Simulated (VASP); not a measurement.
# A VASP study of NbB2 (PBEsol): structure first, properties next, part 4 of 4

Aim: relax NbB2 with PBEsol, compute its properties on that cell and hold them against experiment. The start is a cell from a database of measured crystal structures.

VASP 6.6.1; PBEsol; plane waves and PAW (Nb_sv, B).

Still holding for the runs below: This run has no spin polarisation. Its electron count is odd, so without a moment it is a metal by construction.

So far. Step 4 (Bands along the symmetry lines (PBEsol)): There is no gap at this level. Step 5 (Total and projected DOS (PBEsol)): The finer mesh and the other smearing move the Fermi level by +0.04 eV from the 8×8×7 run, a small shift, which tests the Fermi level alone. Of the states within 0.3 eV of the Fermi level, the largest shares in the PAW spheres are Nb d 58 % and B p 14 %. The rest lies in smaller channels or between the spheres. The relaxed cell has a = 3.087, c = 3.306 Å (conventional setting).

## (6) Zone-centre phonons (PBEsol) (continued)

OUTCAR, selected parts (step 6):

```text
   k-points           NKPTS =    168   k-points in BZ     NKDIM =    168   number of bands    NBANDS=     15

   NELECT =      19.0000    total number of electrons

  Total        0.1450501      0.1450501     -0.3149646      0.0000000      0.0000000      0.0000000
  in kB        8.5190412      8.5190412    -18.4984055      0.0000000      0.0000000      0.0000000
  external PRESSURE =      -0.4867744 kB  Pullay stress =       0.0000000 kB

 POSITION                                       TOTAL-FORCE (eV/Angst)
 -----------------------------------------------------------------------------------
      0.00000      0.00000      0.00000        -0.000000      0.000000      0.000000
     -0.00000      1.78225      1.65280         0.000000     -0.000000      0.000000
      1.54347      0.89112      1.65280        -0.000000      0.000000      0.000000
 -----------------------------------------------------------------------------------
    total drift:                               -0.000000      0.000000      0.000000

 Eigenvectors and eigenvalues of the dynamical matrix
 ----------------------------------------------------

   1 f  =   24.683340 THz   155.090002 2PiTHz  823.347613 cm-1   102.082048 meV
             X         Y         Z           dx          dy          dz
      0.000000  0.000000  0.000000    -0.000000   -0.000000   -0.000000
     -0.000000  1.782246  1.652802    -0.392430   -0.588216   -0.000000
      1.543470  0.891123  1.652802     0.392430    0.588216    0.000000

   2 f  =   24.683340 THz   155.090002 2PiTHz  823.347613 cm-1   102.082048 meV
             X         Y         Z           dx          dy          dz
      0.000000  0.000000  0.000000    -0.000000   -0.000000    0.000000
     -0.000000  1.782246  1.652802    -0.588216    0.392430    0.000000
      1.543470  0.891123  1.652802     0.588216   -0.392430   -0.000000

   3 f  =   16.552214 THz   104.000626 2PiTHz  552.122418 cm-1    68.454425 meV
             X         Y         Z           dx          dy          dz
      0.000000  0.000000  0.000000     0.000000   -0.000000    0.000000
     -0.000000  1.782246  1.652802    -0.000000    0.000000   -0.707107
      1.543470  0.891123  1.652802    -0.000000    0.000000    0.707107

   4 f  =   14.629217 THz    91.918081 2PiTHz  487.978150 cm-1    60.501552 meV
             X         Y         Z           dx          dy          dz
      0.000000  0.000000  0.000000     0.000000   -0.000000    0.434532
     -0.000000  1.782246  1.652802    -0.000000    0.000000   -0.636860
      1.543470  0.891123  1.652802    -0.000000    0.000000   -0.636860

   5 f  =   13.039263 THz    81.928108 2PiTHz  434.943010 cm-1    53.926036 meV
             X         Y         Z           dx          dy          dz
      0.000000  0.000000  0.000000    -0.241707   -0.362307   -0.000000
     -0.000000  1.782246  1.652802     0.353248    0.529501   -0.000000
      1.543470  0.891123  1.652802     0.353248    0.529501   -0.000000

   6 f  =   13.039263 THz    81.928108 2PiTHz  434.943010 cm-1    53.926036 meV
             X         Y         Z           dx          dy          dz
      0.000000  0.000000  0.000000     0.362307   -0.241707   -0.000000
     -0.000000  1.782246  1.652802    -0.529501    0.353248    0.000000
      1.543470  0.891123  1.652802    -0.529501    0.353248    0.000000

   7 f/i=    0.000600 THz     0.003771 2PiTHz    0.020021 cm-1     0.002482 meV
             X         Y         Z           dx          dy          dz
      0.000000  0.000000  0.000000     0.000000    0.000000   -0.900657
     -0.000000  1.782246  1.652802     0.000000    0.000000   -0.307260
      1.543470  0.891123  1.652802     0.000000    0.000000   -0.307260

   8 f/i=    0.015029 THz     0.094431 2PiTHz    0.501320 cm-1     0.062156 meV
             X         Y         Z           dx          dy          dz
      0.000000  0.000000  0.000000    -0.300907    0.848390    0.000000
     -0.000000  1.782246  1.652802    -0.102947    0.290252    0.000000
      1.543470  0.891123  1.652802    -0.102947    0.290252    0.000000

   9 f/i=    0.015029 THz     0.094431 2PiTHz    0.501320 cm-1     0.062156 meV
             X         Y         Z           dx          dy          dz
      0.000000  0.000000  0.000000    -0.848390   -0.300907   -0.000000
     -0.000000  1.782246  1.652802    -0.290252   -0.102947   -0.000000
      1.543470  0.891123  1.652802    -0.290252   -0.102947   -0.000000

 ELASTIC MODULI CONTR FROM IONIC RELAXATION (kBar)
 Direction    XX          YY          ZZ          XY          YZ          ZX
 --------------------------------------------------------------------------------
 XX          -0.3017      0.3017     -0.0000     -0.0000      0.0000      0.0000
 YY           0.3017     -0.3017     -0.0000     -0.0000      0.0000     -0.0000
 ZZ          -0.0000     -0.0000     -0.0000     -0.0000      0.0000     -0.0000
 XY          -0.0000     -0.0000     -0.0000     -0.3017      0.0000     -0.0000
 YZ           0.0000      0.0000      0.0000      0.0000      0.0000      0.0000
 ZX           0.0000     -0.0000     -0.0000     -0.0000      0.0000     -0.0000
 --------------------------------------------------------------------------------

[... 6 parts as in an earlier step ...]

[... 4 further parts left out ...]
```

Energies printed during the response cycles are not total energies of the cell.

This step gave:

```yaml
bands: 15
irreducible_k_points: 168
pressure_of_the_cell: -0.04868 GPa
largest_force_of_the_cell: 0 eV/Å
fermi_energy: 12.63 eV
```

Modes at Γ, with each element's share of the kinetic energy:

```
mode  frequency (cm⁻¹)  symmetry  Nb %  B %
   1              -0.5  acoustic    81   19
   2              -0.5  acoustic    81   19
   3               0.0  acoustic    81   19
   4             434.9       E1u    19   81
   5             434.9       E1u    19   81
   6             488.0       A2u    19   81
   7             552.1        Bg     0  100
   8             823.3       E2g     0  100
   9             823.3       E2g     0  100
```

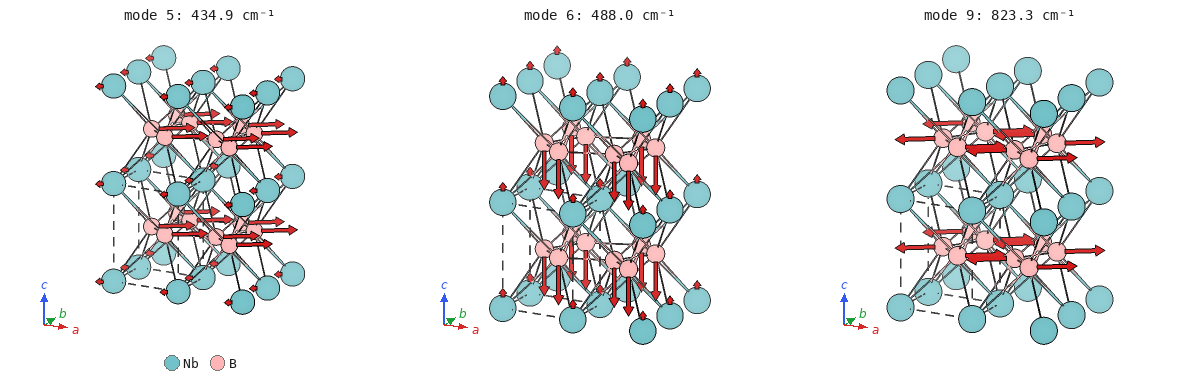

Displacement patterns of modes 5, 6 and 9 at Γ; arrows are exaggerated. 2×2×2 cells are drawn. Some periodic images of atoms are drawn too.

The three acoustic modes lie within 0.5 cm⁻¹ of zero, and all others are real. By the characters of their eigenvectors the optical modes sort into (cm⁻¹) Raman active: E2g 823; infrared active: E1u 435, A2u 488; silent: Bg 552. B labels carry no number here, since it depends on the setting of the axes. With a centre of inversion no mode is active in both.

## (7) Core-level energies (PBEsol)

Core levels shift with the potential at each site, so they tell like atoms on unlike sites apart.

The input, INCAR:

```
SYSTEM = NbB2
PREC = Accurate
ENCUT = 420
EDIFF = 1E-06
NELM = 100
ISMEAR = 0
SIGMA = 0.05
LREAL = .FALSE.
ALGO = Normal
GGA = PS
NBANDS = 15
LASPH = .TRUE.
LORBIT = 11
LWAVE = .FALSE.
LCHARG = .FALSE.
KPAR = 2
ICORELEVEL = 1
```

The input, POSCAR:

```
NbB2
1.0
    3.0869409239      0.0000000000      0.0000000000
   -1.5434704619      2.6733692601      0.0000000000
    0.0000000000      0.0000000000      3.3056034464
Nb B
1 2
Direct
    0.0000000000      0.0000000000      0.0000000000
    0.3333333333      0.6666666667      0.5000000000
    0.6666666667      0.3333333333      0.5000000000
```

The input, KPOINTS:

```
Automatic mesh
0
Gamma
8 8 7
0 0 0
```

PAW data sets: Nb_sv and B (PBE family, release 64).

Run with:

```sh
$ mpirun -np 2 vasp_std
```

The program printed:

```text
[... set-up lines as in an earlier step ...]
 entering main loop
       N       E                     dE             d eps       ncg     rms          rms(c)
DAV:   1     0.120335407518E+03    0.12034E+03   -0.89277E+03  1200   0.106E+03
DAV:   2    -0.253160806902E+02   -0.14565E+03   -0.14161E+03  1473   0.374E+02
DAV:   3    -0.304700373875E+02   -0.51540E+01   -0.50093E+01  1861   0.598E+01
DAV:   4    -0.306668098531E+02   -0.19677E+00   -0.19668E+00  1588   0.112E+01
DAV:   5    -0.306709262299E+02   -0.41164E-02   -0.41158E-02  1874   0.149E+00    0.123E+01
DAV:   6    -0.273831138806E+02    0.32878E+01   -0.12364E+01  1871   0.269E+01    0.311E+00
DAV:   7    -0.274037937775E+02   -0.20680E-01   -0.48702E-01  1511   0.570E+00    0.203E+00
DAV:   8    -0.274016054277E+02    0.21883E-02   -0.51797E-02  2095   0.193E+00    0.376E-01
DAV:   9    -0.274013480878E+02    0.25734E-03   -0.68598E-03  1850   0.663E-01    0.130E-01
DAV:  10    -0.274011721865E+02    0.17590E-03   -0.89470E-04  1669   0.289E-01    0.382E-02
DAV:  11    -0.274011732072E+02   -0.10207E-05   -0.55471E-05  1669   0.835E-02    0.183E-02
DAV:  12    -0.274011684183E+02    0.47890E-05   -0.15620E-05  1704   0.315E-02    0.246E-03
DAV:  13    -0.274011685360E+02   -0.11776E-06   -0.96738E-07   931   0.950E-03
   1 F= -.27401169E+02 E0= -.27399856E+02  d E =-.262594E-02
```

Wall time 18 s (2 MPI ranks of AMD EPYC 7R43, shared host); peak memory 0.21 GiB; 35 s of CPU time.

OUTCAR, selected parts (step 7):

```text
   NELECT =      19.0000    total number of electrons

 the core state eigenenergies are
   1-  1s -18789.7998  2s  -2615.0461  2p  -2333.1445  3s   -423.5070  3p   -331.3922
       3d   -180.9169
   2-  1s   -161.5647
   3-  1s   -161.5647

 E-fermi :  12.6561

 k-point     2 :       0.1250   -0.0000    0.0000
  band No.  band energies     occupation
    ...
      5      -1.3999      2.00000
      6       7.5244      2.00000
      7       8.3710      2.00000
      8       8.5021      2.00000
      9       8.9731      2.00000
     10      13.7581      0.00000
     11      14.4094      0.00000
     12      14.6223      0.00000
     13      14.8194      0.00000
     14      18.0392      0.00000
    ...

  Total       -0.0107504     -0.0107504      0.0024583     -0.0000000      0.0000000      0.0000000
  in kB       -0.6313890     -0.6313890      0.1443802     -0.0000000      0.0000000      0.0000000
  external PRESSURE =      -0.3727993 kB  Pullay stress =       0.0000000 kB

 POSITION                                       TOTAL-FORCE (eV/Angst)
 -----------------------------------------------------------------------------------
      0.00000      0.00000      0.00000         0.000000      0.000000      0.000000
     -0.00000      1.78225      1.65280        -0.000000      0.000000      0.000000
      1.54347      0.89112      1.65280         0.000000     -0.000000     -0.000000
 -----------------------------------------------------------------------------------
    total drift:                               -0.000000      0.000000      0.000000

  FREE ENERGIE OF THE ION-ELECTRON SYSTEM (eV)
  ---------------------------------------------------
  free  energy   TOTEN  =       -27.4011685360 eV

  energy  without entropy=      -27.3985425958  energy(sigma->0) =      -27.39985557

[... 10 parts as in an earlier step ...]

[... 6 further parts left out ...]
```

These are scalar-relativistic Kohn-Sham levels of the ground state, with no core hole, so they are not binding energies.

Numbers from this step:

| Quantity | Value |
| --- | --- |
| irreducible k-points | 40 |
| Fermi energy | 12.66 eV |
| pressure | -0.03728 GPa |

Kohn-Sham core levels. Core levels, by row:

```
atom  shell  level below the Fermi level (eV)
 Nb1     1s                             18802
 Nb1     2s                              2628
 Nb1     2p                              2346
 Nb1     3s                             436.2
 Nb1     3p                               344
 Nb1     3d                             193.6
  B2     1s                             174.2
  B3     1s                             174.2
```

Atoms of one element give levels within 0.1 eV of each other.

## (8) Summary of results

```json
{
  "relaxed volume": "9.093 Å³/atom",
  "relaxed conventional cell a, b, c": "3.087, 3.087, 3.306 Å; angles 90.0, 90.0, 120.0°",
  "space group after relaxing, within 0.02 Å": "P6/mmm (No. 191)",
  "band gap": "none, a metal",
  "DOS at the Fermi level": "1.02 states/eV/cell",
  "highest zone-centre mode": "823 cm⁻¹",
  "shallowest level of the frozen cores": "B2 1s, 174.2 eV deep"
}
```

What this shows: With PBEsol, NbB2 relaxes to 9.093 Å³/atom in space group P6/mmm (held by the symmetry of the run) and comes out as a metal. Against the listed cell the volume lies -0.4 % (a -0.7 %, c +1.1 %). Bands along the symmetry lines (PBEsol): Of the bands kept, 4 cross the Fermi level on this path. Zone-centre phonons (PBEsol): The highest mode in this list at Γ, 823.3 cm⁻¹, is mostly motion of B (100 % of the kinetic energy). Spin-orbit coupling is left out; it would split some degenerate bands. The k-sampling is coarse for a metal, so the Fermi level, pressures and the shape of the cell carry errors. With an odd electron count and no spin the cell is a metal by construction. Modes at Γ alone can't show that the crystal is stable at other wave vectors. No search among competing phases was made, and a listed structure need not be the one stable at ambient conditions. All values are for a static lattice at zero temperature.

Comparison with the measured values:

| quantity | measured | PBEsol |
| --- | --- | --- |
| lattice constant a (Å) | 3.1024 | 3.087 (-0.5 %) |
| lattice constant c (Å) | 3.3196 | 3.306 (-0.4 %) |

Measured values from arxiv:2212.14869 (2023).

How well it matches: The lattice constant a is off by -0.5 %: good agreement. The lattice constant c is off by -0.4 %: good agreement. The grades are ours: good and fair within 0.7 and 1.5 % for the lattice constant a and 0.8 and 2 % for the lattice constant c. Zero-point motion and thermal expansion are not in the computed lattice constants.

[Lines on the potential files, build, host, timing and source positions are cut from VASP's logs without a mark.]

[Logs are printed without paths, hosts, clocks, repeated set-up lines and the standing remarks that a program may print on its own settings, such as how far it seeks lower states.]

[Hosts, paths, dates, database ids (printed as entryN), source tags and the programs' standing remarks are cut or masked in the printed files.]

[A measured line is paired with the nearest computed mode of its activity, which favours agreement.]

[In band tables of VASP the shares of atoms and orbitals are scaled to a sum of 1 inside the atoms' spheres.]
